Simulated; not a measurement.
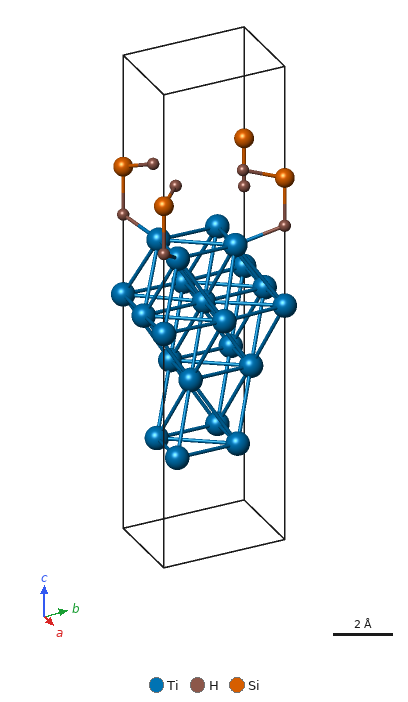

Fig. 1: The structure as given in the input (ball-and-stick view of the cell of the calculation, with the vacuum cut short, seen slightly off an axis). An atom can appear more than once, as a periodic image.

Run report: Ti16SiH4, single-point calculation (part 1 of 2)

The run: single-point calculation of Ti16SiH4 (slab, 21 atoms in the cell). Method and program: DFT, PBE, dispersion d3bj, plane waves, PAW, Ueff = -5 eV on Ti d, no spin polarisation.

The structure derives from an entry of the Crystallography Open Database. Some settings of this run were made unusual or wrong on purpose.

What the program printed:
```
Ti: projections on atomic orbitals take those of the free atom [Ne] 3s2 3p6 3d2 4s2, of charge +0.00 (hamiltonian.pseudopotentials.projection_atoms); the dataset's partial waves leave at most 4.1e-7 of an orbital's norm unspanned inside its sphere
H: projections on atomic orbitals take those of the free atom 1s1, of charge +0.00 (hamiltonian.pseudopotentials.projection_atoms); the dataset's partial waves leave at most 1.2e-11 of an orbital's norm unspanned inside its sphere
Si: projections on atomic orbitals take those of the free atom [Ne] 3s2 3p2, of charge +0.00 (hamiltonian.pseudopotentials.projection_atoms); the dataset's partial waves leave at most 6.1e-8 of an orbital's norm unspanned inside its sphere
Engine: dft, x86_64-unknown-linux-gnu
Pseudopotentials: kind: paw
Pseudopotential: Ti, paw, valence charge 12, recommended cutoff 420 eV (normal), Ti.paw
Pseudopotential: H, paw, valence charge 1, recommended cutoff 420 eV (normal), H.paw
Pseudopotential: Si, paw, valence charge 4, recommended cutoff 420 eV (normal), Si.paw
Functional definition: PBE
  parameter kappa = 0.804
  parameter beta = 0.06672455060314922
  exchange = pbe_x(kappa = kappa, mu = beta*pi^2/3)
  correlation = pbe_c(beta = beta)
Crystal: 21 atoms, lattice volume = 790.115 Å³
Basis set: ecut = 420 eV, 15537 PW (Γ), exchange–correlation on 80×80×384 points (8 copies of the dense FFT grid, shifted against one another)
Bands: 121, of which v1, the nominal top of the filled ones, is band 100 counted from 1 (99 counted from 0)
Symmetry: 3 space group operations
Space group: P3 (ITA 143), of the structure as read, at distance tolerance 9.2e-5 Å
k-points: 8 of 36 (time reversal used)
Non-local potential: Ti, projectors of the file, l = 0: 3, l = 1: 2, l = 2: 3, l = 3: 1
Non-local potential: H, projectors of the file, l = 0: 2, l = 1: 1
Non-local potential: Si, projectors of the file, l = 0: 2, l = 1: 2, l = 2: 2
PAW form: soft (Blöchl's): semilocal exchange-correlation on the pseudo side does not see the compensation charge
PAW one-centre angular grid: Ti, 590 points (default); XC on 64 Gauss nodes
PAW one-centre angular grid: H, 110 points (default); XC on 64 Gauss nodes
PAW one-centre angular grid: Si, 110 points (default); XC on 64 Gauss nodes
Initial density: superposition of atomic densities (neutral atoms: chi_scale 0, normalization atom)
Initial wavefunctions: pseudopotential atomic-orbital guess
Functional: x = pbe(κ = 0.804, μ = 0.2195149727645171), c = pbe(β = 0.06672455060314922)
SCF iter   1: F=—  HF=-40801.193384 eV  |F-HF|=—  |Δ(HF+E_count)|=         —  Δρ=5.14e-2  dr2=2.89e2  ethr=3.10e-3  p=-0.000 e·Å  D=-2.07e-6 V/Å  ΔV_dip=0.00 eV  dr2_dipole=3.70e0  V_vac-E_F(+/−)=9.75/9.75 eV  ⟨swp⟩=8.2  Hψ=4414  notcnv=0
efield: sawtooth ramp at fractional position 0.9547 (placed from the atoms, in the widest stretch of the axis that holds none; the zero of the levels goes with the place), width 0.0400; the density the first Hamiltonian is built on has a dipole p = -0.000 e·Å; the dipole correction subtracts the counter field D = -2.07e-6 V/Å, which shifts the + side's vacuum level by +0.00 eV against the − side's; the planar-averaged density in the ramp window peaks in size at 4.2e-6 e/Å³
preconditioner: auto → LDOS  [metal: Δε(μ)=0.071 eV  Ē_g=2.875 eV  σ=0.100 eV  W_gap=0.37  n_scr=108 (ndim 8)  ℏωp=11.2 eV  f_vac=0.540  D(μ)=17.43/eV (n_scr^D=94)  β→1.0]
SCF iter   2: F=—  HF=-40814.653611 eV  |F-HF|=—  |Δ(HF+E_count)|=    1.35e1  Δρ=1.59e-1  dr2=1.82e3  ethr=3.10e-3  p=-0.340 e·Å  D=-7.79e-2 V/Å  ΔV_dip=2.18 eV  dr2_dipole=4.24e2  V_vac-E_F(+/−)=2.97/0.79 eV  ⟨swp⟩=14.0  Hψ=6959  notcnv=0  defer=48  recentre
SCF iter   3: F=—  HF=-40787.501090 eV  |F-HF|=—  |Δ(HF+E_count)|=    2.72e1  Δρ=3.91e-2  dr2=1.57e2  ethr=3.10e-3  p=-0.020 e·Å  D=-4.62e-3 V/Å  ΔV_dip=0.13 eV  dr2_dipole=8.56e0  V_vac-E_F(+/−)=7.44/7.31 eV  ⟨swp⟩=10.2  Hψ=4405  notcnv=0  defer=67
SCF iter   4: F=—  HF=-40780.732113 eV  |F-HF|=—  |Δ(HF+E_count)|=    6.77e0  Δρ=1.50e-2  dr2=1.65e1  ethr=3.10e-3  p=-0.038 e·Å  D=-8.69e-3 V/Å  ΔV_dip=0.24 eV  dr2_dipole=8.07e0  V_vac-E_F(+/−)=4.21/3.96 eV  ⟨swp⟩=7.2  Hψ=2198  notcnv=0  defer=54
SCF iter   5: F=—  HF=-40780.395983 eV  |F-HF|=—  |Δ(HF+E_count)|=   3.36e-1  Δρ=8.83e-3  dr2=1.00e1  ethr=3.10e-3  p=-0.006 e·Å  D=-1.39e-3 V/Å  ΔV_dip=0.04 eV  dr2_dipole=5.51e0  V_vac-E_F(+/−)=4.22/4.18 eV  ⟨swp⟩=3.5  Hψ=1219  notcnv=0  defer=54
SCF iter   6: F=—  HF=-40780.238644 eV  |F-HF|=—  |Δ(HF+E_count)|=   1.57e-1  Δρ=7.22e-3  dr2=3.76e0  ethr=3.10e-3  p=0.077 e·Å  D=1.77e-2 V/Å  ΔV_dip=-0.49 eV  dr2_dipole=1.72e0  V_vac-E_F(+/−)=4.23/4.73 eV  ⟨swp⟩=2.6  Hψ=1035  notcnv=0  defer=54
SCF iter   7: F=—  HF=-40780.133487 eV  |F-HF|=—  |Δ(HF+E_count)|=   1.05e-1  Δρ=4.11e-3  dr2=8.01e-1  ethr=1.88e-3  p=0.122 e·Å  D=2.79e-2 V/Å  ΔV_dip=-0.78 eV  dr2_dipole=3.77e-1  V_vac-E_F(+/−)=3.94/4.72 eV  ⟨swp⟩=3.0  Hψ=1322  notcnv=0  defer=52
SCF iter   8: F=—  HF=-40780.108696 eV  |F-HF|=—  |Δ(HF+E_count)|=   2.48e-2  Δρ=3.09e-3  dr2=1.66e-1  ethr=4.00e-4  p=0.144 e·Å  D=3.30e-2 V/Å  ΔV_dip=-0.92 eV  dr2_dipole=1.23e-2  V_vac-E_F(+/−)=3.90/4.83 eV  ⟨swp⟩=2.0  Hψ=1467  notcnv=0  defer=52
SCF iter   9: F=—  HF=-40780.104077 eV  |F-HF|=—  |Δ(HF+E_count)|=   4.62e-3  Δρ=1.99e-3  dr2=1.29e-1  ethr=8.32e-5  p=0.155 e·Å  D=3.56e-2 V/Å  ΔV_dip=-1.00 eV  dr2_dipole=9.36e-3  V_vac-E_F(+/−)=3.93/4.93 eV  ⟨swp⟩=2.0  Hψ=1297  notcnv=0  defer=52
SCF iter  10: F=—  HF=-40780.101890 eV  |F-HF|=—  |Δ(HF+E_count)|=   2.19e-3  Δρ=1.32e-3  dr2=4.48e-2  ethr=6.46e-5  p=0.152 e·Å  D=3.48e-2 V/Å  ΔV_dip=-0.97 eV  dr2_dipole=1.88e-3  V_vac-E_F(+/−)=3.91/4.88 eV  ⟨swp⟩=2.0  Hψ=987  notcnv=0  defer=52
SCF iter  11: F=—  HF=-40780.100649 eV  |F-HF|=—  |Δ(HF+E_count)|=   1.24e-3  Δρ=6.43e-4  dr2=1.76e-2  ethr=2.24e-5  p=0.151 e·Å  D=3.45e-2 V/Å  ΔV_dip=-0.97 eV  dr2_dipole=3.88e-3  V_vac-E_F(+/−)=3.88/4.84 eV  ⟨swp⟩=2.0  Hψ=1019  notcnv=0  defer=52
SCF iter  12: F=—  HF=-40780.100722 eV  |F-HF|=—  |Δ(HF+E_count)|=   7.36e-5  Δρ=3.85e-4  dr2=3.41e-3  ethr=8.79e-6  p=0.148 e·Å  D=3.38e-2 V/Å  ΔV_dip=-0.95 eV  dr2_dipole=5.12e-4  V_vac-E_F(+/−)=3.89/4.84 eV  ⟨swp⟩=1.9  Hψ=1001  notcnv=0  defer=52
SCF iter  13: F=—  HF=-40780.100841 eV  |F-HF|=—  |Δ(HF+E_count)|=   1.18e-4  Δρ=3.49e-4  dr2=3.63e-3  ethr=1.70e-6  p=0.145 e·Å  D=3.33e-2 V/Å  ΔV_dip=-0.93 eV  dr2_dipole=8.12e-4  V_vac-E_F(+/−)=3.91/4.84 eV  ⟨swp⟩=2.0  Hψ=1233  notcnv=0  defer=52
SCF iter  14: F=—  HF=-40780.100746 eV  |F-HF|=—  |Δ(HF+E_count)|=   9.43e-5  Δρ=1.40e-4  dr2=2.60e-4  ethr=1.70e-6  p=0.144 e·Å  D=3.29e-2 V/Å  ΔV_dip=-0.92 eV  dr2_dipole=1.89e-6  V_vac-E_F(+/−)=3.92/4.84 eV  ⟨swp⟩=2.0  Hψ=1046  notcnv=0  defer=52
SCF iter  15: F=—  HF=-40780.100781 eV  |F-HF|=—  |Δ(HF+E_count)|=   3.41e-5  Δρ=9.84e-5  dr2=1.54e-4  ethr=1.30e-7  p=0.144 e·Å  D=3.29e-2 V/Å  ΔV_dip=-0.92 eV  dr2_dipole=2.80e-5  V_vac-E_F(+/−)=3.92/4.84 eV  ⟨swp⟩=2.4  Hψ=1209  notcnv=0  defer=52
SCF iter  16: F=—  HF=-40780.100793 eV  |F-HF|=—  |Δ(HF+E_count)|=   1.25e-5  Δρ=6.26e-5  dr2=6.58e-5  ethr=7.71e-8  p=0.144 e·Å  D=3.29e-2 V/Å  ΔV_dip=-0.92 eV  dr2_dipole=6.94e-7  V_vac-E_F(+/−)=3.92/4.84 eV  ⟨swp⟩=2.0  Hψ=1110  notcnv=0  defer=52
SCF iter  17: F=—  HF=-40780.101180 eV  |F-HF|=—  |Δ(HF+E_count)|=   3.87e-4  Δρ=4.22e-5  dr2=5.08e-5  ethr=3.29e-8  p=0.144 e·Å  D=3.29e-2 V/Å  ΔV_dip=-0.92 eV  dr2_dipole=1.42e-5  V_vac-E_F(+/−)=3.92/4.84 eV  ⟨swp⟩=2.0  Hψ=1203  notcnv=0  defer=52
SCF iter  18: F=—  HF=-40780.101179 eV  |F-HF|=—  |Δ(HF+E_count)|=   7.18e-7  Δρ=3.07e-5  dr2=1.17e-5  ethr=2.54e-8  p=0.144 e·Å  D=3.29e-2 V/Å  ΔV_dip=-0.92 eV  dr2_dipole=1.48e-8  V_vac-E_F(+/−)=3.92/4.84 eV  ⟨swp⟩=2.0  Hψ=1108  notcnv=0  defer=52
SCF iter  19: F=—  HF=-40780.101180 eV  |F-HF|=—  |Δ(HF+E_count)|=   9.43e-7  Δρ=2.05e-5  dr2=1.37e-5  ethr=5.87e-9  p=0.144 e·Å  D=3.29e-2 V/Å  ΔV_dip=-0.92 eV  dr2_dipole=3.61e-6  V_vac-E_F(+/−)=3.92/4.84 eV  ⟨swp⟩=2.1  Hψ=1218  notcnv=0  defer=52
SCF iter  20: F=—  HF=-40780.101180 eV  |F-HF|=—  |Δ(HF+E_count)|=   1.47e-7  Δρ=1.36e-5  dr2=3.29e-6  ethr=5.87e-9  p=0.144 e·Å  D=3.29e-2 V/Å  ΔV_dip=-0.92 eV  dr2_dipole=9.38e-7  V_vac-E_F(+/−)=3.92/4.84 eV  ⟨swp⟩=1.8  Hψ=986  notcnv=0  defer=52
SCF iter  21: F=—  HF=-40780.101181 eV  |F-HF|=—  |Δ(HF+E_count)|=   7.92e-7  Δρ=1.09e-5  dr2=2.42e-6  ethr=1.65e-9  p=0.144 e·Å  D=3.29e-2 V/Å  ΔV_dip=-0.92 eV  dr2_dipole=5.01e-8  V_vac-E_F(+/−)=3.92/4.84 eV  ⟨swp⟩=2.0  Hψ=1191  notcnv=0  defer=52
SCF iter  22: F=—  HF=-40780.101181 eV  |F-HF|=—  |Δ(HF+E_count)|=   2.30e-7  Δρ=5.30e-6  dr2=3.93e-7  ethr=1.21e-9  p=0.144 e·Å  D=3.29e-2 V/Å  ΔV_dip=-0.92 eV  dr2_dipole=1.96e-8  V_vac-E_F(+/−)=3.92/4.84 eV  ⟨swp⟩=2.0  Hψ=1069  notcnv=0  defer=52
SCF iter  23: F=—  HF=-40780.101181 eV  |F-HF|=—  |Δ(HF+E_count)|=   5.59e-8  Δρ=2.24e-6  dr2=1.03e-7  ethr=1.96e-10  p=0.144 e·Å  D=3.29e-2 V/Å  ΔV_dip=-0.92 eV  dr2_dipole=1.91e-8  V_vac-E_F(+/−)=3.92/4.84 eV  ⟨swp⟩=2.1  Hψ=1256  notcnv=0  defer=52
SCF iter  24: F=-40780.101181 eV  HF=-40780.101181 eV  |F-HF|=9.60e-9  |Δ(HF+E_count)|=   8.43e-8  Δρ=1.84e-6  dr2=4.64e-8  ethr=5.00e-11  p=0.144 e·Å  D=3.29e-2 V/Å  ΔV_dip=-0.92 eV  dr2_dipole=3.87e-9  V_vac-E_F(+/−)=3.92/4.84 eV  ⟨swp⟩=20.2  Hψ=4597  notcnv=0
SCF 1 converged in 24 iterations: F = -40780.101181 eV  dr2 = 4.64e-8
  greatest PAW one-centre occupation: 0.999 electrons in one spin orbital (limit 2), on the Ti atom at site 11 (counted from 0), in its partial waves of l = 0
```

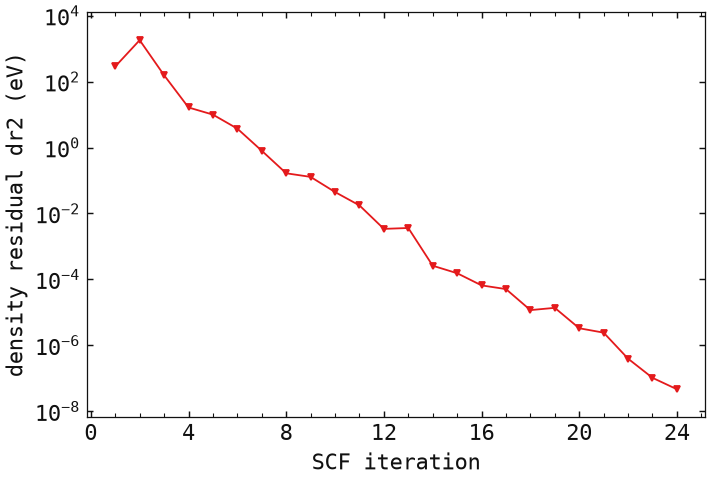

Fig. 2: Convergence of the self-consistent field: density residual dr2 against the SCF iteration. The residual comes down, with one marked jump up, by a factor of about 6, at step 2.

```
SCF converged after 24 iterations
Free energy (F): -40780.101181 eV
Harris-Foulkes:  -40780.101181 eV  (|F-HF|=9.60e-9)
Internal energy: -40779.939911 eV  (E = F + TS)
E sigma→0 (E₀):  -40780.020546 eV
Entropy (-TS):   -0.161271 eV (-7.680 meV/atom)
Fermi energy:    2.084840 eV
Dipole field:    D = 0.032927 V/Å  (p = 0.143774 e·Å, saw-weighted, corrected)
Work function:   Φ+ = 3.9150 eV   Φ− = 4.8363 eV
Levels:          The Fermi level and band energies are counted from a zero that moves with the ramp; work functions are not
--- Per-component energies (eV) ---
  E_band       = -4571.736314
  E_kinetic    = 4484.656989
  E_local      = -269095.921762  (includes V_loc(G=0)·N_el)
  E_nonlocal   = 188.623259
  E_hartree    = 132349.758456
  E_xc         = -1649.211980
  E_vxc        = -2042.430821  (∫ρ·V_xc dr)
  E_hubbard    = -86.102021  (on-site DFT+U / exact-exchange correction)
  E_vhub       = -46.183473  (the Hubbard potential's part of the band-sum identity)
  E_paw        = -17293.587607  (= ΣΔE_a)
  E_vpaw       = -2767.046230  (= ΣTr[D̂ρ^β])
  E_aug_tail   = -0.002914  (compensation charges beyond the density's cutoff)
  E_efield     = 0.002367  (sawtooth field / dipole correction)
  E_vefield    = 7.015674  (∫n·V_field dr)
  E_ewald      = 110330.154654
  E_disp       = -8.309352  (pairwise vdW)
  E_smearing   = -0.161271  (= −TS)
  E_closure    = 0.000000  (closes the sum)
  Σ components = -40780.101181   (vs F -40780.101181, Δ=0.00e0)
```
